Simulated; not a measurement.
# 1T-ZrS₂ trilayer: simulated valence spectra at two photon energies

1T-ZrS₂ trilayer, a = 3.557 Å in the plane. Calculated with the LDA functional (a plane-wave cutoff of 420 eV and 12 × 12 × 1 k-points). Each shell's density of states is weighted with its atomic cross section and its angular factor (linearly polarised light, analyser at 30°) and broadened (Gaussian of 0.1 eV, Lorentzian of 0.05 eV). Atoms further below the surface count less.

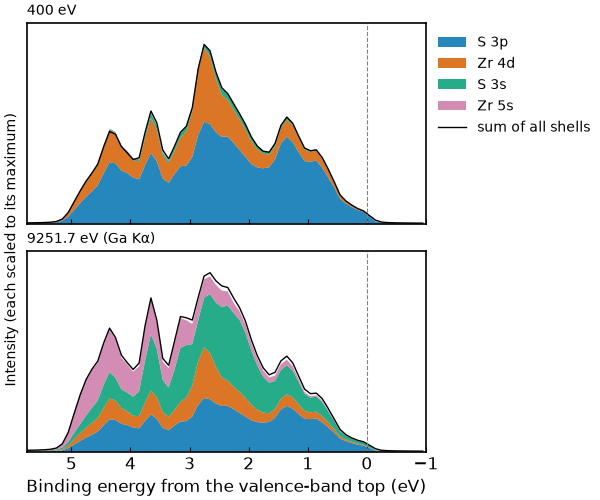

At 400 eV the plotted intensity is mainly S 3p (68 %) with Zr 4d (28 %). At 9251.7 eV the plotted intensity is a mix of S 3s (33 %), S 3p (31 %) and Zr 5s (17 %). The share of S 3s grows the most on going to the higher photon energy. Other strong lines lie outside the plot: S 3s at 11.6 eV and Zr 4p at 26.8 eV.

Measured spectra hold satellites and a background too, and their peaks are shifted by self-energy effects.

Run time: 13 s on 4 threads of Intel Xeon Platinum 8488C (Sapphire Rapids), shared host (SCF, states at listed k-points, fields at the nuclei and DOS, LDA, ZrS2, 9 atoms, k-mesh 12×12×1, cutoff 420 eV).
